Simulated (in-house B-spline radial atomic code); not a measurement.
# Sn¹⁴⁺: partial-wave convergence of RPA

Aim: find how fast the RPA correlation energy and the G0W0 level of Sn¹⁴⁺ converge with the highest angular momentum of the empty states (PBE start).

Program: an in-house B-spline radial atomic code, version 1. Level of theory: RPA, second order, AC-SOSEX and G0W0 (contour deformation) on a scalar-relativistic mean field, all electrons; no spin-orbit coupling, Breit or QED terms, no two-electron picture change. These are calculated values, not measurements, unless marked.

## Step 1: The atom as given

* element: tin (Z = 50)
* charge: +14
* electrons: 36
* configuration: [Ar] 3d10 4s2 4p6
* Hamiltonian: scalar-relativistic (spin-free one-electron X2C), finite nucleus
* values of lmax: 4, 5, 6, 7, 8, 9, 10, 11

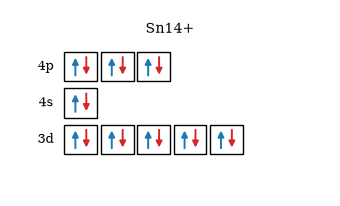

Occupation of the outer shells (arrows by Hund's rule).

## Step 2: The run with lmax = 4

Settings, as recorded:

```ini
Z = 50
electrons = 36.0
configuration = [Ar] 3d10 4s2 4p6
hamiltonian = x2c
method = pbe,pbe
lmax = 4
rms_radius = 4.6519
spin_polarised = False
box_radius = 5.25
intervals = 64
```

Launch:

```bash
> python run_gw.py task.json out
```

task.json lists these runs, among others, and the program works through them in turn.

Main fields of the result record, rounded:

```text
status: converged
energies [hartree]:
  mean_field: -6108.365378
  exx_total: -6106.735396
  exchange: -153.1755489
  rpa: -2.9438768
  rpa_summed: -2.5522449
  direct_second_order: -3.2512743
  second_order_exchange: 0.9037496
  sosex: 0.85190277
rpa_by_multipole [hartree]: [-0.557261, -1.12083, -0.5141, -0.268641, -0.0725211, -0.0173152, -0.00157796]
polarisability [bohr^3: independent particles, RPA]: [0.694549, 0.422264]
gap [hartree]: 2.716043
levels [hartree]:
  - {"name": "4p", "occ": 1, "e": -13.5921, "sx": -2.111939, "vxc": -1.62252, "sc": -0.02315461, "z": 0.9733325, "qp": -14.12148, "tail": -0.01681018}
  - {"name": "3d", "occ": 1, "e": -29.07905, "sx": -5.454771, "vxc": -3.993236, "sc": 0.2707269, "z": 0.9670174, "qp": -30.28476, "tail": -0.01490176}
  - {"name": "4d", "occ": 0, "e": -10.87605, "sx": -0.9030085, "vxc": -1.470041, "sc": -0.09391268, "z": 0.9784019, "qp": -10.42408, "tail": -0.02114399}
```

Run time: 1.9 s. Hardware: 1 thread, shared host.

In the record, exx_total is the Hartree-Fock functional on the start's orbitals, rpa_summed the RPA energy up to lmax and rpa the same with the tail beyond it, gap the smallest same-spin excitation energy of the start. For a level, e is the start's value, sx and sc the exchange and correlation self-energies, vxc the start's own term, z the quasi-particle weight, and qp = e + sx − vxc + sc + tail. Deeper levels of weight under 0.85 meet poles of the self-energy and are not shown.

Highest level 4p: -369.860 eV in the start, -384.265 eV after G0W0, weight 0.97.

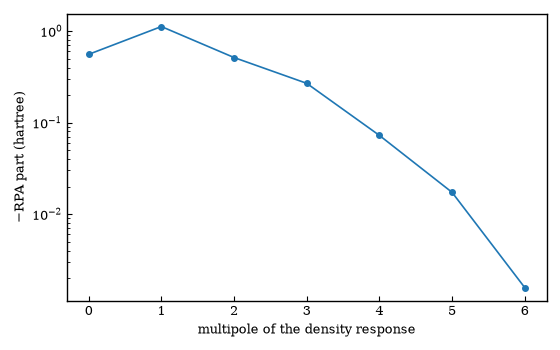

Parts of the RPA correlation energy by multipole, for this run.

## Step 3: The run with lmax = 5

The settings differ from step 2 so:

```diff
@@ -5,3 +5,3 @@
 method = pbe,pbe
-lmax = 4
+lmax = 5
 rms_radius = 4.6519
```

From the record:

```text
status: converged
energies [hartree]:
  mean_field: -6108.365378
  exx_total: -6106.735396
  exchange: -153.1755489
  rpa: -2.956686
  rpa_summed: -2.7212568
  direct_second_order: -3.2560139
  second_order_exchange: 0.92672341
  sosex: 0.87551039
rpa_by_multipole [hartree]: [-0.557261, -1.12083, -0.5141, -0.34583, -0.131893, -0.0428614, -0.00770666, -0.000775784]
polarisability [bohr^3: independent particles, RPA]: [0.694549, 0.422264]
gap [hartree]: 2.716043
levels [hartree]:
  - {"name": "4p", "occ": 1, "e": -13.5921, "sx": -2.111939, "vxc": -1.62252, "sc": -0.03003823, "z": 0.9731784, "qp": -14.12114, "tail": -0.009586867}
  - {"name": "3d", "occ": 1, "e": -29.07905, "sx": -5.454771, "vxc": -3.993236, "sc": 0.2595225, "z": 0.9668705, "qp": -30.29667, "tail": -0.01560577}
  - {"name": "4d", "occ": 0, "e": -10.87605, "sx": -0.9030085, "vxc": -1.470041, "sc": -0.1037041, "z": 0.9781505, "qp": -10.42636, "tail": -0.01363545}
```

Wall time 2.2 s (1 thread, shared host).

Highest level 4p: -369.860 eV in the start, -384.256 eV after G0W0, weight 0.97.

## Step 4: The run with lmax = 6

The settings differ from step 3 so:

```diff
@@ -5,3 +5,3 @@
 method = pbe,pbe
-lmax = 5
+lmax = 6
 rms_radius = 4.6519
```

From the record:

```text
status: converged
energies [hartree]:
  mean_field: -6108.365378
  exx_total: -6106.735396
  exchange: -153.1755489
  rpa: -2.9437296
  rpa_summed: -2.803128
  direct_second_order: -3.2400182
  second_order_exchange: 0.92764859
  sosex: 0.87679819
rpa_by_multipole [hartree]: [-0.557261, -1.12083, -0.5141, -0.34583, -0.167686, -0.0726051, -0.0203258, -0.00405731, -0.000433015]
polarisability [bohr^3: independent particles, RPA]: [0.694549, 0.422264]
gap [hartree]: 2.716043
levels [hartree]:
  - {"name": "4p", "occ": 1, "e": -13.5921, "sx": -2.111939, "vxc": -1.62252, "sc": -0.03331629, "z": 0.9731256, "qp": -14.12046, "tail": -0.005628745}
  - {"name": "3d", "occ": 1, "e": -29.07905, "sx": -5.454771, "vxc": -3.993236, "sc": 0.2536407, "z": 0.9668003, "qp": -30.29705, "tail": -0.01010068}
  - {"name": "4d", "occ": 0, "e": -10.87605, "sx": -0.9030085, "vxc": -1.470041, "sc": -0.1080149, "z": 0.9780857, "qp": -10.42444, "tail": -0.007402981}
```

Wall time 2.5 s (1 thread, shared host).

G0W0 moves 4p down by 14.4 eV, to -384.237 eV.

## Step 5: The run with lmax = 7

The settings differ from step 4 so:

```diff
@@ -5,3 +5,3 @@
 method = pbe,pbe
-lmax = 6
+lmax = 7
 rms_radius = 4.6519
```

From the record:

```text
status: converged
energies [hartree]:
  mean_field: -6108.365378
  exx_total: -6106.735396
  exchange: -153.1755489
  rpa: -2.9344211
  rpa_summed: -2.8462592
  direct_second_order: -3.2298925
  second_order_exchange: 0.92564643
  sosex: 0.87491028
rpa_by_multipole [hartree]: [-0.557261, -1.12083, -0.5141, -0.34583, -0.167686, -0.0913499, -0.0355715, -0.0110169, -0.00235217, -0.000261869]
polarisability [bohr^3: independent particles, RPA]: [0.694549, 0.422264]
gap [hartree]: 2.716043
levels [hartree]:
  - {"name": "4p", "occ": 1, "e": -13.5921, "sx": -2.111939, "vxc": -1.62252, "sc": -0.03500671, "z": 0.9731043, "qp": -14.11998, "tail": -0.003454523}
  - {"name": "3d", "occ": 1, "e": -29.07905, "sx": -5.454771, "vxc": -3.993236, "sc": 0.2501034, "z": 0.9667613, "qp": -30.29772, "tail": -0.007230377}
  - {"name": "4d", "occ": 0, "e": -10.87605, "sx": -0.9030085, "vxc": -1.470041, "sc": -0.1101387, "z": 0.978066, "qp": -10.4235, "tail": -0.004341475}
```

Run time: 2.8 s. Hardware: 1 thread, shared host.

G0W0 moves 4p down by 14.4 eV, to -384.224 eV.

## Step 6: The run with lmax = 8

The settings differ from step 5 so:

```diff
@@ -5,3 +5,3 @@
 method = pbe,pbe
-lmax = 7
+lmax = 8
 rms_radius = 4.6519
```

From the record:

```text
status: converged
energies [hartree]:
  mean_field: -6108.365378
  exx_total: -6106.735396
  exchange: -153.1755489
  rpa: -2.9264526
  rpa_summed: -2.8700395
  direct_second_order: -3.2215928
  second_order_exchange: 0.92264596
  sosex: 0.87198273
rpa_by_multipole [hartree]: [-0.557261, -1.12083, -0.5141, -0.34583, -0.167686, -0.0913499, -0.0452551, -0.0196083, -0.00649417, -0.00145754, -0.000167646]
polarisability [bohr^3: independent particles, RPA]: [0.694549, 0.422264]
gap [hartree]: 2.716043
levels [hartree]:
  - {"name": "4p", "occ": 1, "e": -13.5921, "sx": -2.111939, "vxc": -1.62252, "sc": -0.03596456, "z": 0.9730943, "qp": -14.11975, "tail": -0.002271451}
  - {"name": "3d", "occ": 1, "e": -29.07905, "sx": -5.454771, "vxc": -3.993236, "sc": 0.2482094, "z": 0.966741, "qp": -30.29687, "tail": -0.004492976}
  - {"name": "4d", "occ": 0, "e": -10.87605, "sx": -0.9030085, "vxc": -1.470041, "sc": -0.1112816, "z": 0.9780591, "qp": -10.42302, "tail": -0.00271169}
```

Run time: 3 s. Hardware: 1 thread, shared host.

The 4p level moves from -369.860 to -384.218 eV (weight 0.97).

## Step 7: The run with lmax = 9

The settings differ from step 6 so:

```diff
@@ -5,3 +5,3 @@
 method = pbe,pbe
-lmax = 8
+lmax = 9
 rms_radius = 4.6519
```

From the record:

```text
status: converged
energies [hartree]:
  mean_field: -6108.365378
  exx_total: -6106.735396
  exchange: -153.1755489
  rpa: -2.922483
  rpa_summed: -2.8842076
  direct_second_order: -3.2175309
  second_order_exchange: 0.92111569
  sosex: 0.87047347
rpa_by_multipole [hartree]: [-0.557261, -1.12083, -0.5141, -0.34583, -0.167686, -0.0913499, -0.0452551, -0.0250851, -0.0116858, -0.00406352, -0.000949268, -0.000112065]
polarisability [bohr^3: independent particles, RPA]: [0.694549, 0.422264]
gap [hartree]: 2.716043
levels [hartree]:
  - {"name": "4p", "occ": 1, "e": -13.5921, "sx": -2.111939, "vxc": -1.62252, "sc": -0.03654613, "z": 0.9730892, "qp": -14.11963, "tail": -0.00157017}
  - {"name": "3d", "occ": 1, "e": -29.07905, "sx": -5.454771, "vxc": -3.993236, "sc": 0.2471062, "z": 0.9667294, "qp": -30.29646, "tail": -0.002980304}
  - {"name": "4d", "occ": 0, "e": -10.87605, "sx": -0.9030085, "vxc": -1.470041, "sc": -0.1119506, "z": 0.9780564, "qp": -10.42278, "tail": -0.001807899}
```

Wall time 3.3 s (1 thread, shared host).

The 4p level moves from -369.860 to -384.215 eV (weight 0.97).

## Step 8: The run with lmax = 10

The settings differ from step 7 so:

```diff
@@ -5,3 +5,3 @@
 method = pbe,pbe
-lmax = 9
+lmax = 10
 rms_radius = 4.6519
```

From the record:

```text
status: converged
energies [hartree]:
  mean_field: -6108.365378
  exx_total: -6106.735396
  exchange: -153.1755489
  rpa: -2.9202552
  rpa_summed: -2.893149
  direct_second_order: -3.2152715
  second_order_exchange: 0.92022788
  sosex: 0.86959309
rpa_by_multipole [hartree]: [-0.557261, -1.12083, -0.5141, -0.34583, -0.167686, -0.0913499, -0.0452551, -0.0250851, -0.015, -0.00737298, -0.00265877, -0.000642771, -7.75238e-05]
polarisability [bohr^3: independent particles, RPA]: [0.694549, 0.422264]
gap [hartree]: 2.716043
levels [hartree]:
  - {"name": "4p", "occ": 1, "e": -13.5921, "sx": -2.111939, "vxc": -1.62252, "sc": -0.03691839, "z": 0.9730863, "qp": -14.11956, "tail": -0.00112748}
  - {"name": "3d", "occ": 1, "e": -29.07905, "sx": -5.454771, "vxc": -3.993236, "sc": 0.246422, "z": 0.9667223, "qp": -30.29624, "tail": -0.00207439}
  - {"name": "4d", "occ": 0, "e": -10.87605, "sx": -0.9030085, "vxc": -1.470041, "sc": -0.1123675, "z": 0.9780554, "qp": -10.42265, "tail": -0.001264445}
```

Run time: 3.5 s. Hardware: 1 thread, shared host.

Highest level 4p: -369.860 eV in the start, -384.213 eV after G0W0, weight 0.97.

## Step 9: The run with lmax = 11

The settings differ from step 8 so:

```diff
@@ -5,3 +5,3 @@
 method = pbe,pbe
-lmax = 10
+lmax = 11
 rms_radius = 4.6519
```

From the record:

```text
status: converged
energies [hartree]:
  mean_field: -6108.365378
  exx_total: -6106.735396
  exchange: -153.1755489
  rpa: -2.918881
  rpa_summed: -2.8990479
  direct_second_order: -3.213885
  second_order_exchange: 0.91966036
  sosex: 0.86902856
rpa_by_multipole [hartree]: [-0.557261, -1.12083, -0.5141, -0.34583, -0.167686, -0.0913499, -0.0452551, -0.0250851, -0.015, -0.00948597, -0.00485924, -0.00180134, -0.00044931, -5.51518e-05]
polarisability [bohr^3: independent particles, RPA]: [0.694549, 0.422264]
gap [hartree]: 2.716043
levels [hartree]:
  - {"name": "4p", "occ": 1, "e": -13.5921, "sx": -2.111939, "vxc": -1.62252, "sc": -0.03716682, "z": 0.9730845, "qp": -14.11952, "tail": -0.0008341045}
  - {"name": "3d", "occ": 1, "e": -29.07905, "sx": -5.454771, "vxc": -3.993236, "sc": 0.2459764, "z": 0.9667178, "qp": -30.29611, "tail": -0.001497933}
  - {"name": "4d", "occ": 0, "e": -10.87605, "sx": -0.9030085, "vxc": -1.470041, "sc": -0.1126401, "z": 0.9780549, "qp": -10.42258, "tail": -0.0009172687}
```

Wall time 3.7 s (1 thread, shared host).

The 4p level moves from -369.860 to -384.212 eV (weight 0.97).

## Step 10: All runs in one table

```tsv
lmax	level	mean field (eV)	G0W0 (eV)	weight	RPA (hartree)	RPA to lmax (hartree)	α, direct RPA (bohr³)	time	miss (eV)
4	4p	-369.860	-384.265	0.973	-2.94388	-2.55224	0.4223	1.9 s	+5.27
5	4p	-369.860	-384.256	0.973	-2.95669	-2.72126	0.4223	2.2 s	+5.26
6	4p	-369.860	-384.237	0.973	-2.94373	-2.80313	0.4223	2.5 s	+5.24
7	4p	-369.860	-384.224	0.973	-2.93442	-2.84626	0.4223	2.8 s	+5.22
8	4p	-369.860	-384.218	0.973	-2.92645	-2.87004	0.4223	3 s	+5.22
9	4p	-369.860	-384.215	0.973	-2.92248	-2.88421	0.4223	3.3 s	+5.21
10	4p	-369.860	-384.213	0.973	-2.92026	-2.89315	0.4223	3.5 s	+5.21
11	4p	-369.860	-384.212	0.973	-2.91888	-2.89905	0.4223	3.7 s	+5.21
```

The miss is the G0W0 removal energy (the level with its sign changed) less the tabulated theoretical ionisation energy, 379.00 ± 3 eV. Times are single runs on a shared host.

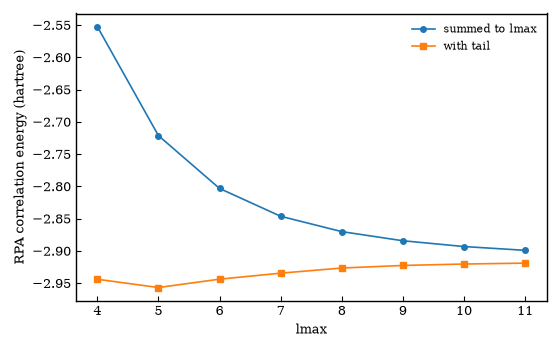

RPA correlation energy against the cut, as summed and with the extrapolated tail.

## Step 11: What came out

```
                                          quantity                                                              value
   highest level, mean field (range over the runs)                                                        -369.860 eV
         highest level, G0W0 (range over the runs)                                            -384.265 to -384.212 eV
                            RPA correlation energy                                           -2.957 to -2.919 hartree
                                         RPA+SOSEX                                         -2.0920 to -2.0499 hartree
tabulated theoretical ionisation energy (4p shell)  379.00 ± 3 eV (NIST Atomic Spectra Database, ionization energies)
               G0W0 removal energy less that value                                                  +5.21 to +5.27 eV
```

What this shows: At lmax = 4 the plain sum holds 87.4 % of the last extrapolated value, at lmax = 11 it holds 99.3 %. With the tail added, the runs differ from the last by up to 1.3 %, and from lmax = 8 on all values lie within 0.5 % of the last; the plain sum reaches 99 % at lmax = 10. The extrapolated value still moves by 1.4 millihartree in the last step. The G0W0 level varies by 0.053 eV over the range. The time rises from 1.9 s to 3.7 s. At the highest cut G0W0 misses the tabulated theoretical ionisation energy, 379.00 ± 3 eV, by +5.21 eV (+1.4 %). Without spin-orbit coupling the level is the average over j, while the tabulated threshold takes the electron from j = 3/2, which is bound less; that pushes the computed values up by a part of the shell's splitting.
